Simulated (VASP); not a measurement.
# Which magnetic order does EuAl2Ge2 take?, part 3 of 4

Wanted: the lowest of several collinear orders of EuAl2Ge2. The start is a cell from a database of measured crystal structures.

VASP 6.6.1, plane waves and PAW; the level of theory is named at each step.

Still holding for the runs below: The cell holds one magnetic atom, so no antiferromagnetic order fits into it.

So far. Step 2 (Magnetic order, 5 atoms, start order ferro): The largest moment at the end is 6.72 μB, and the moments of the cell sum to 7.02 μB. Step 3 (Magnetic order, 10 atoms, start order antiferro …): The largest moment at the end is 6.73 μB, and the moments of the cell sum to 0.00 μB.

### 4. Spin-orbit coupling

This step: PBE, DFT+U (Eu f 6 eV), spin-orbit coupling, spin-polarised from a ferromagnetic start; plane waves and PAW (Eu, Al, Ge_d) (VASP 6.6.1).

System of this step: EuAl2Ge2. It takes space group P-3m1 (No. 164, trigonal). Conventional cell: a = 4.214 Å, b = 4.214 Å, c = 7.320 Å, α = 90.00°, β = 90.00°, γ = 120.00°. Nearest to Eu lie 6 Ge at 3.13 Å. Nearest to Al lie 4 Ge at 2.53 to 2.71 Å. Nearest to Ge lie 4 Al at 2.53 to 2.71 Å and 3 Eu at 3.13 Å. Farther neighbours are not listed.

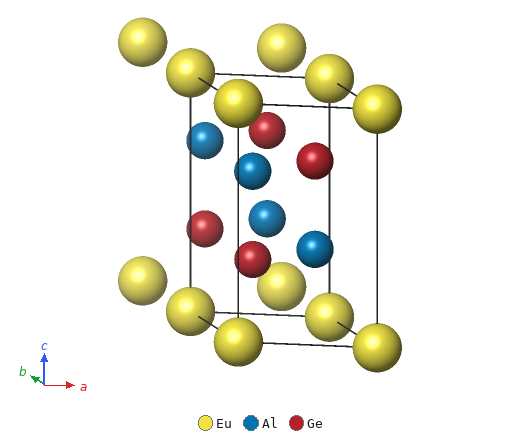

The cell of this step (europium yellow, aluminium blue, germanium red). 1×2×1 cells are drawn. Some periodic images of atoms are drawn too.

SAXIS turns the moments; symmetry is off, so that every direction uses the same k-points.

INCAR

```
SYSTEM = EuAl2Ge2
PREC = Accurate
ENCUT = 420
EDIFF = 1E-07
NELM = 150
ISMEAR = -1
SIGMA = 0.05
LREAL = .FALSE.
ALGO = Normal
GGA = PE
LNONCOLLINEAR = .TRUE.
MAGMOM = 0 0 6.725 0 0 -0.006 0 0 -0.006 0 0 -0.026 0 0 -0.026
NBANDS = 62
GGA_COMPAT = .FALSE.
LASPH = .TRUE.
LSORBIT = .TRUE.
LORBMOM = .TRUE.
ISYM = -1
LDAU = .TRUE.
LDAUTYPE = 2
LDAUL = 3 -1 -1
LDAUU = 6 0 0
LDAUJ = 0 0 0
LDAUPRINT = 1
LMAXMIX = 6
AMIX = 0.2
BMIX = 1E-04
AMIX_MAG = 0.8
BMIX_MAG = 1E-04
LORBIT = 11
LWAVE = .FALSE.
LCHARG = .FALSE.
KPAR = 4
SAXIS = 0 0 1
ISIF = 0
```

POSCAR

```
EuAl2Ge2
1.0
    4.2140000000      0.0000000000      0.0000000000
   -2.1070000000      3.6494310515      0.0000000000
    0.0000000000      0.0000000000      7.3200000000
Eu Al Ge
1 2 2
Direct
    0.0000000000      0.0000000000      0.0000000000
    0.3333333333      0.6666666667      0.6383000000
    0.6666666667      0.3333333333      0.3617000000
    0.3333333333      0.6666666667      0.2684000000
    0.6666666667      0.3333333333      0.7316000000
```

KPOINTS

```
Automatic mesh
0
Gamma
8 8 4
0 0 0
```

The projector-augmented-wave data sets are Eu, Al and Ge_d (PBE family, release 64).

Started as:

```console
> mpirun -np 4 vasp_ncl
```

Log:

```text
[... set-up lines as in an earlier step ...]
 entering main loop
       N       E                     dE             d eps       ncg     rms          rms(c)
DAV:   1     0.520587588943E+03    0.52059E+03   -0.18248E+04 42146   0.468E+03
DAV:   2     0.133017423899E+03   -0.38757E+03   -0.36580E+03 44272   0.115E+03
DAV:   3    -0.220729291497E+01   -0.13522E+03   -0.13092E+03 42096   0.307E+02
DAV:   4    -0.208686428159E+02   -0.18661E+02   -0.18385E+02 51826   0.122E+02
DAV:   5    -0.232721589200E+02   -0.24035E+01   -0.23906E+01 60600   0.410E+01    0.938E+01
DAV:   6    -0.296501892992E+02   -0.63780E+01   -0.49174E+00 61560   0.293E+01    0.430E+01
DAV:   7    -0.298581275106E+02   -0.20794E+00   -0.34413E+00 63056   0.284E+01    0.443E+01
DAV:   8    -0.298656173856E+02   -0.74899E-02   -0.44807E-01 61928   0.579E+00    0.236E+01
DAV:   9    -0.298578897256E+02    0.77277E-02   -0.22426E-01 50092   0.660E+00    0.183E+01
DAV:  10    -0.298437087972E+02    0.14181E-01   -0.10147E-01 57786   0.657E+00    0.105E+01
DAV:  11    -0.298583953219E+02   -0.14687E-01   -0.68445E-02 52268   0.304E+00    0.461E+00
DAV:  12    -0.298548486699E+02    0.35467E-02   -0.28632E-02 58918   0.305E+00    0.926E-01
DAV:  13    -0.298544794835E+02    0.36919E-03   -0.96232E-03 56586   0.157E+00    0.711E-01
DAV:  14    -0.298545994909E+02   -0.12001E-03   -0.50901E-03 54708   0.573E-01    0.304E-01
DAV:  15    -0.298546174540E+02   -0.17963E-04   -0.25187E-03 46204   0.455E-01    0.251E-01
DAV:  16    -0.298546589800E+02   -0.41526E-04   -0.19693E-03 52276   0.437E-01    0.226E-01
DAV:  17    -0.298546615233E+02   -0.25433E-05   -0.15658E-03 43196   0.310E-01    0.125E-01
DAV:  18    -0.298546818433E+02   -0.20320E-04   -0.10926E-03 49330   0.292E-01    0.721E-02
DAV:  19    -0.298546806162E+02    0.12271E-05   -0.82909E-04 41944   0.217E-01    0.392E-02
DAV:  20    -0.298546831740E+02   -0.25578E-05   -0.52906E-04 48414   0.196E-01    0.380E-02
DAV:  21    -0.298546844312E+02   -0.12571E-05   -0.29915E-04 44460   0.134E-01    0.290E-02
DAV:  22    -0.298546874996E+02   -0.30684E-05   -0.15952E-04 53940   0.110E-01    0.357E-02
DAV:  23    -0.298546975819E+02   -0.10082E-04   -0.76265E-05 49418   0.707E-02    0.460E-02
DAV:  24    -0.298547014725E+02   -0.38905E-05   -0.38925E-05 50888   0.628E-02    0.412E-02
DAV:  25    -0.298547000120E+02    0.14605E-05   -0.10526E-04 43358   0.671E-02    0.259E-02
DAV:  26    -0.298547029268E+02   -0.29148E-05   -0.10749E-04 43528   0.673E-02    0.197E-02
DAV:  27    -0.298546986448E+02    0.42819E-05   -0.36523E-05 43628   0.475E-02    0.157E-02
DAV:  28    -0.298547003070E+02   -0.16622E-05   -0.41097E-05 45670   0.458E-02    0.111E-02
DAV:  29    -0.298546999765E+02    0.33057E-06   -0.48498E-05 42260   0.430E-02    0.924E-03
DAV:  30    -0.298546998493E+02    0.12721E-06   -0.31811E-05 43156   0.384E-02    0.772E-03
DAV:  31    -0.298547005285E+02   -0.67926E-06   -0.40317E-05 42224   0.416E-02    0.568E-03
DAV:  32    -0.298546986872E+02    0.18413E-05   -0.20057E-05 45022   0.361E-02    0.606E-03
DAV:  33    -0.298546984945E+02    0.19268E-06   -0.57777E-06 43050   0.212E-02    0.618E-03
DAV:  34    -0.298546986393E+02   -0.14476E-06   -0.25695E-06 38460   0.147E-02    0.745E-03
DAV:  35    -0.298546987693E+02   -0.13003E-06   -0.13009E-06 37618   0.116E-02    0.848E-03
DAV:  36    -0.298546987514E+02    0.17942E-07   -0.52155E-07 34998   0.929E-03
   1 F= -.29854699E+02 E0= -.29850870E+02  d E =-.765706E-02  mag=     0.0067     0.0005     6.9938
```

The job ended after 38 min (4 MPI ranks of AMD EPYC 7R43, shared host; peak memory 6.9 GiB; 2.5 h of CPU time).

Parts of OUTCAR (step 4):

```text
 Found    256 irreducible k-points:

   k-points           NKPTS =    256   k-points in BZ     NKDIM =    256   number of bands    NBANDS=     62

   NELECT =      51.0000    total number of electrons

atom =   1  type =  1  l = 3

 onsite density matrix

spin component  1

  0.9701 -0.0000 -0.0000 -0.0014  0.0000 -0.0000  0.0000      0.0000 -0.0000  0.0000 -0.0000 -0.0000  0.0000  0.0025
 -0.0000  0.9683 -0.0000  0.0000  0.0026 -0.0000  0.0000      0.0000  0.0000 -0.0001 -0.0000  0.0000  0.0023  0.0000
 -0.0000 -0.0000  0.9674 -0.0000  0.0000  0.0026 -0.0000     -0.0000  0.0001  0.0000  0.0000  0.0012  0.0000  0.0000
 -0.0014  0.0000 -0.0000  0.9694 -0.0000  0.0000  0.0000      0.0000  0.0000 -0.0000 -0.0000  0.0000 -0.0000  0.0002
  0.0000  0.0026  0.0000 -0.0000  0.9674 -0.0000 -0.0000      0.0000 -0.0000 -0.0012 -0.0000  0.0000 -0.0001  0.0000
 -0.0000 -0.0000  0.0026  0.0000 -0.0000  0.9683 -0.0000     -0.0000 -0.0023 -0.0000  0.0000  0.0001  0.0000  0.0000
  0.0000  0.0000 -0.0000  0.0000 -0.0000 -0.0000  0.9744     -0.0025 -0.0000 -0.0000 -0.0002 -0.0000 -0.0000  0.0000

spin component  2

  0.0005  0.0241 -0.0000  0.0000  0.0000  0.0000 -0.0000     -0.0000 -0.0000 -0.0000  0.0000  0.0000 -0.0241 -0.0000
 -0.0197  0.0005  0.0297 -0.0001  0.0000  0.0001  0.0000     -0.0000 -0.0002 -0.0000  0.0000 -0.0297 -0.0000 -0.0198
 -0.0000 -0.0263  0.0005 -0.0000 -0.0001  0.0000  0.0000      0.0001  0.0000 -0.0002 -0.0442 -0.0000 -0.0263 -0.0000
 -0.0000 -0.0000 -0.0000  0.0005 -0.0423 -0.0000 -0.0000      0.0000  0.0000  0.0423 -0.0000 -0.0000  0.0000 -0.0000
 -0.0001  0.0000 -0.0001  0.0442  0.0005 -0.0263 -0.0000      0.0000  0.0263  0.0000 -0.0000  0.0001 -0.0000  0.0000
 -0.0000  0.0001  0.0000 -0.0000  0.0297  0.0005 -0.0198      0.0197  0.0000  0.0297  0.0001  0.0000  0.0001 -0.0000
  0.0000  0.0000  0.0001  0.0000 -0.0000  0.0240  0.0005      0.0000  0.0240 -0.0000 -0.0000  0.0001 -0.0000 -0.0000

spin component  3

  0.0005 -0.0197 -0.0000 -0.0000 -0.0001 -0.0000  0.0000      0.0000  0.0000 -0.0001 -0.0000 -0.0000 -0.0197 -0.0000
  0.0241  0.0005 -0.0263 -0.0000  0.0000  0.0001  0.0000      0.0000  0.0002 -0.0000 -0.0000 -0.0263 -0.0000 -0.0240
 -0.0000  0.0297  0.0005 -0.0000 -0.0001  0.0000  0.0001      0.0000  0.0000  0.0002 -0.0423 -0.0000 -0.0297  0.0000
  0.0000 -0.0001 -0.0000  0.0005  0.0442 -0.0000  0.0000     -0.0000 -0.0000  0.0442  0.0000  0.0000 -0.0001  0.0000
  0.0000  0.0000 -0.0001 -0.0423  0.0005  0.0297 -0.0000     -0.0000  0.0297  0.0000  0.0000 -0.0001 -0.0000 -0.0001
  0.0000  0.0001  0.0000 -0.0000 -0.0263  0.0005  0.0240      0.0241  0.0000  0.0263 -0.0000  0.0000 -0.0001  0.0000
 -0.0000  0.0000  0.0000 -0.0000 -0.0000 -0.0198  0.0005      0.0000  0.0198  0.0000  0.0000 -0.0000  0.0000  0.0000

spin component  4

  0.0020  0.0000 -0.0000  0.0006  0.0000  0.0000  0.0000     -0.0000  0.0000  0.0000 -0.0000  0.0000 -0.0000 -0.0012
  0.0000  0.0044  0.0000 -0.0000 -0.0003  0.0000 -0.0000     -0.0000 -0.0000  0.0000  0.0000 -0.0000 -0.0010 -0.0000
 -0.0000  0.0000  0.0044  0.0000 -0.0000 -0.0003  0.0000     -0.0000 -0.0000  0.0000 -0.0000 -0.0006 -0.0000  0.0000
  0.0006 -0.0000  0.0000  0.0045  0.0000  0.0000  0.0000      0.0000 -0.0000  0.0000  0.0000 -0.0000 -0.0000  0.0000
  0.0000 -0.0003 -0.0000  0.0000  0.0044  0.0000 -0.0000     -0.0000  0.0000  0.0006  0.0000 -0.0000  0.0000 -0.0000
  0.0000  0.0000 -0.0003  0.0000  0.0000  0.0044  0.0000      0.0000  0.0010  0.0000  0.0000 -0.0000 -0.0000 -0.0000
  0.0000 -0.0000  0.0000  0.0000 -0.0000  0.0000  0.0017      0.0012  0.0000 -0.0000 -0.0000  0.0000  0.0000 -0.0000

 occupancies and eigenvectors

  o =  0.0002  v =  0.0003  0.0177  0.0025 -0.0003  0.0306  0.0015  0.0000 -0.7072  0.0000 -0.0000  0.7004  0.0001  0.0000 -0.0002      0.0000  0.0014 -0.0306 -0.0000  0.0025 -0.0177 -0.0000 -0.0582 -0.0000 -0.0000  0.0576 -0.0000 -0.0000  0.0029
  o =  0.0005  v =  0.0001  0.0245 -0.0000  0.0000  0.0000  0.0030  0.0000  0.0049  0.0001 -0.0001 -0.0004  0.0001  0.0000 -0.1224      0.0000  0.0030 -0.0000 -0.0000  0.0000 -0.0245 -0.0005  0.0006 -0.0000 -0.0002 -0.0001  0.0001 -0.0001  0.9919
  o =  0.0009  v =  0.0070 -0.0026 -0.0003 -0.0623  0.0004  0.0012  0.0000  0.0000  0.1784 -0.0469 -0.0000  0.7048 -0.0116 -0.0001      0.0000 -0.0012  0.0004  0.0000  0.0004 -0.0026  0.0070 -0.0000 -0.0116  0.6594 -0.0000 -0.0470  0.1671 -0.0000
  o =  0.0009  v = -0.0005 -0.0334 -0.0042  0.0048  0.0092  0.0162  0.0000  0.0000  0.0602 -0.6159 -0.0001  0.2443 -0.1525 -0.0002      0.0000 -0.0160  0.0094 -0.0000  0.0048 -0.0334 -0.0005  0.0000 -0.1525 -0.3484  0.0001 -0.6157 -0.0866 -0.0001
  o =  0.0014  v =  0.0003  0.0176 -0.0028  0.0003 -0.0309  0.0016  0.0000 -0.7009  0.0002 -0.0000 -0.7060 -0.0001  0.0001 -0.0002      0.0000  0.0016  0.0309 -0.0000 -0.0027 -0.0176 -0.0000 -0.0622 -0.0001  0.0001 -0.0626  0.0001 -0.0001  0.0023
  o =  0.0019  v = -0.0278  0.0003 -0.0000 -0.0160 -0.0002  0.0000  0.0000 -0.0001 -0.6847 -0.0005 -0.0001  0.1730  0.0019 -0.0001      0.0000 -0.0000 -0.0002  0.0000  0.0000  0.0003 -0.0278 -0.0001  0.0020  0.1731 -0.0001 -0.0005 -0.6852 -0.0000
[...]
o =  0.9771  v = -0.4959  0.0003  0.0000  0.1424  0.0001  0.0000 -0.0000 -0.0002  0.0274 -0.0000  0.0001  0.0065  0.0000  0.0000      0.0000 -0.0000  0.0001  0.0000 -0.0000  0.0002 -0.8557 -0.0000  0.0000  0.0065  0.0000 -0.0000  0.0274 -0.0004

 E-fermi :   4.9453

 k-point     1 :       0.0000    0.0000    0.0000
  band No.  band energies     occupation
    ...
     42       3.6507      1.00000
     43       3.7529      1.00000
     44       3.8094      1.00000
     45       3.9820      1.00000
     46       4.9307      0.57275
     47       4.9663      0.39636
     48       5.0733      0.07182
     49       5.1798      0.00911
     50       5.2915      0.00098
     51       5.4047      0.00010
    ...

 k-point     2 :       0.1250    0.0000    0.0000
  band No.  band energies     occupation
    ...
     45       3.8372      1.00000
     46       4.0087      1.00000
     47       4.2404      1.00000
     48       4.7005      0.99258
     49       4.8527      0.86450
     50       5.0600      0.09172
     51       5.1131      0.03372
     52       5.9113      0.00000
     53       6.0962      0.00000
     54       6.4164      0.00000
    ...

 k-point     3 :       0.2500    0.0000    0.0000
  band No.  band energies     occupation
    ...
     47       3.9858      1.00000
     48       4.0926      1.00000
     49       4.2357      1.00000
     50       4.3831      0.99999
     51       4.4750      0.99992
     52       5.3793      0.00017
     53       5.5740      0.00000
     54       6.8512      0.00000
     55       7.1672      0.00000
     56       7.2311      0.00000
    ...

 k-point     4 :       0.3750    0.0000    0.0000
  band No.  band energies     occupation
    ...
     48       3.7424      1.00000
     49       3.8909      1.00000
     50       3.9851      1.00000
     51       4.0918      1.00000
     52       4.8672      0.82653
     53       5.0531      0.10380
     54       6.8532      0.00000
     55       7.0822      0.00000
     56       7.6853      0.00000
     57       7.7891      0.00000
    ...

 POSITION                                       TOTAL-FORCE (eV/Angst)
 -----------------------------------------------------------------------------------
      0.00000      0.00000      0.00000         0.000002      0.000007      0.000002
     -0.00000      2.43295      4.67236        -0.000002     -0.000001     -0.402863
      2.10700      1.21648      2.64764         0.000001     -0.000002      0.402863
     -0.00000      2.43295      1.96469        -0.000009      0.000002      0.022803
      2.10700      1.21648      5.35531         0.000007     -0.000005     -0.022805
 -----------------------------------------------------------------------------------
    total drift:                                0.000002      0.000008     -0.000000

  FREE ENERGIE OF THE ION-ELECTRON SYSTEM (eV)
  ---------------------------------------------------
  free  energy   TOTEN  =       -29.8546987514 eV

  energy  without entropy=      -29.8470416876  energy(sigma->0) =      -29.85087022

 orbital moment (x)

 # of ion     p       d       f       tot
 ------------------------------------------------
  1        -0.000  -0.000  -0.000  -0.000
  2         0.000   0.000   0.000   0.000
  3         0.000   0.000   0.000   0.000
  4         0.000  -0.000   0.000  -0.000
  5         0.000  -0.000   0.000   0.000
 ------------------------------------------------
           -0.000  -0.000  -0.000  -0.000

 orbital moment (y)

 # of ion     p       d       f       tot
 ------------------------------------------------
  1        -0.000  -0.000  -0.000  -0.000
  2        -0.000   0.000   0.000  -0.000
  3         0.000   0.000   0.000   0.000
  4        -0.000   0.000   0.000   0.000
  5         0.000   0.000   0.000   0.000
 ------------------------------------------------
           -0.000  -0.000  -0.000  -0.000

 orbital moment (z)

 # of ion     p       d       f       tot
 ------------------------------------------------
  1        -0.012  -0.004  -0.014  -0.030
  2        -0.000   0.000   0.000  -0.000
  3        -0.000   0.000   0.000  -0.000
  4         0.000  -0.000   0.000   0.000
  5         0.000  -0.000   0.000   0.000
 ------------------------------------------------
           -0.012  -0.004  -0.014  -0.030

 Spin-Orbit-Coupling matrix elements
 Ion:    1  E_soc:     -1.1086716
 Ion:    2  E_soc:     -0.0001845
 Ion:    3  E_soc:     -0.0001845
 Ion:    4  E_soc:     -0.0194919
 Ion:    5  E_soc:     -0.0194919

 total charge
# of ion       s       p       d       f       tot
--------------------------------------------------
    1        2.036   5.798   0.305   6.803  14.942
    2        0.404   0.350   0.000   0.000   0.754
    3        0.404   0.350   0.000   0.000   0.754
    4        1.131   1.369   9.985   0.000  12.485
    5        1.131   1.369   9.985   0.000  12.485
--------------------------------------------------
tot          5.106   9.236  20.275   6.803  41.420

 magnetization (x)
# of ion       s       p       d       f       tot
--------------------------------------------------
    1       -0.000  -0.000   0.000   0.006   0.006
    2       -0.000  -0.000   0.000   0.000  -0.000
    3       -0.000  -0.000   0.000   0.000  -0.000
    4       -0.000  -0.000   0.000   0.000  -0.000
    5       -0.000   0.000   0.000   0.000  -0.000
--------------------------------------------------
tot         -0.000  -0.000   0.000   0.006   0.006

 magnetization (y)
# of ion       s       p       d       f       tot
--------------------------------------------------
    1       -0.000  -0.000   0.000   0.001   0.001
    2        0.000  -0.000   0.000   0.000  -0.000
    3        0.000  -0.000   0.000   0.000   0.000
    4       -0.000   0.000  -0.000   0.000   0.000
    5       -0.000  -0.000   0.000   0.000  -0.000
--------------------------------------------------
tot         -0.000  -0.000   0.000   0.001   0.001

 magnetization (z)
# of ion       s       p       d       f       tot
--------------------------------------------------
    1       -0.013  -0.108   0.063   6.752   6.695
    2       -0.001  -0.004   0.000   0.000  -0.005
    3       -0.001  -0.004   0.000   0.000  -0.005
    4       -0.006  -0.021   0.003   0.000  -0.025
    5       -0.006  -0.021   0.003   0.000  -0.025
--------------------------------------------------
tot         -0.027  -0.158   0.068   6.752   6.635

[... 4 parts as in an earlier step ...]

[... 4 further parts left out ...]
```

The k-mesh is coarse for a metal. DFT+U on an f shell has many metastable occupations, and no search among them was made.

Numbers from this step:

```yaml
electronic_cycles: 36
electrons: 51
free_energy_toten: -29.85 eV
energy_at_zero_smearing: -29.85 eV
fermi_energy: 4.945 eV
moment_of_the_cell_from_the_last_line_of_the_log: 0.0067, 5.00e-4, 6.994 μB
```

(Continued in part 4 of 4.)

[Lines on the potential files, build, host, timing and source positions are cut from VASP's logs without a mark.]

[Logs are printed without paths, hosts, clocks, repeated set-up lines and the standing remarks that a program may print on its own settings, such as how far it seeks lower states.]

[Hosts, paths, dates, database ids (printed as entryN), source tags and the programs' standing remarks are cut or masked in the printed files.]

[Runs that stopped without an error message from VASP are left out.]

[In band tables of VASP the shares of atoms and orbitals are scaled to a sum of 1 inside the atoms' spheres.]
